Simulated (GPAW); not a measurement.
# The band structure of MgSe

MgSe in the cubic space group Fm3̄m, with a = 5.451 Å. These bands were computed with PBE in GPAW (a plane-wave cutoff of 450 eV). Dots are the computed points. Zero is the top of the valence band.

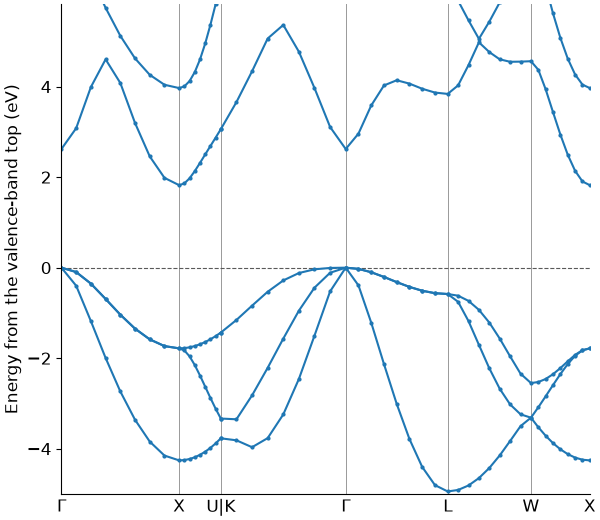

On the lines shown, the highest filled state is at Γ, the lowest empty one at X. The gap between them is 1.82 eV and indirect; the smallest vertical gap is 2.62 eV, at Γ. The top valence bands (3 of them) reach down to −4.9 eV. Gaps from PBE tend to fall short of measured ones, often by a third or more. Spin–orbit coupling isn't included.

```
point  highest filled (eV)  lowest empty (eV)  difference (eV)
    Γ                 0.00               2.62             2.62
    X                −1.78               1.82             3.60
    U                −1.43               3.06             4.49
    K                −1.43               3.06             4.49
    L                −0.58               3.84             4.42
    W                −2.55               4.56             7.11
```

Measured cost of this study's runs, whether or not they are used above (GPAW, PBE, MgSe, 2 atoms, cutoff 450 eV), all on 4 MPI ranks of Arm Neoverse V2, shared host:

| run | k-mesh | wall time |
| --- | --- | --- |
| SCF | 8×8×8 | 4.1 s |
| bands | – | 5.4 s |

Each time is that of one step. Some steps read the files of earlier runs, which need not all be listed here.
